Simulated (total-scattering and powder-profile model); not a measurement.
# Preferred orientation in the powder pattern of K₃Mn₂F₇

K₃Mn₂F₇ in the tetragonal space group I4/mmm, with a = 4.174 Å and c = 21.474 Å (computed by DFT). The lines were simulated for Cu Kα₁ radiation, once for crystallites that point in all directions alike and once for a sample with a preferred orientation. Lines that stand closer than their width are drawn as one, and each pattern is scaled to its own strongest.

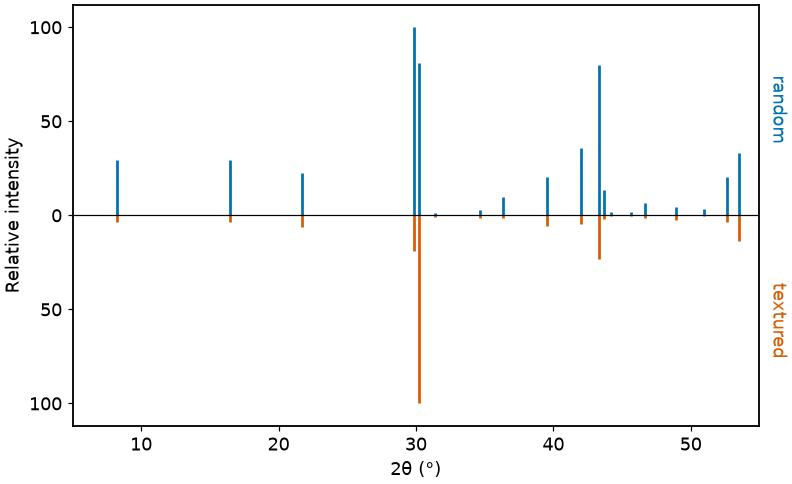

The clearest sign is the peak at 29.8°, (105): 100 % of the strongest in the random powder, 19 % in the textured one. The texture follows the March–Dollase function with parameter 0.5, under 1: crystallites lie mostly with (111) planes parallel to the sample's surface, as plates do, and reflections of planes near to them gain. Whether K₃Mn₂F₇ takes this structure at room conditions isn't tested here.
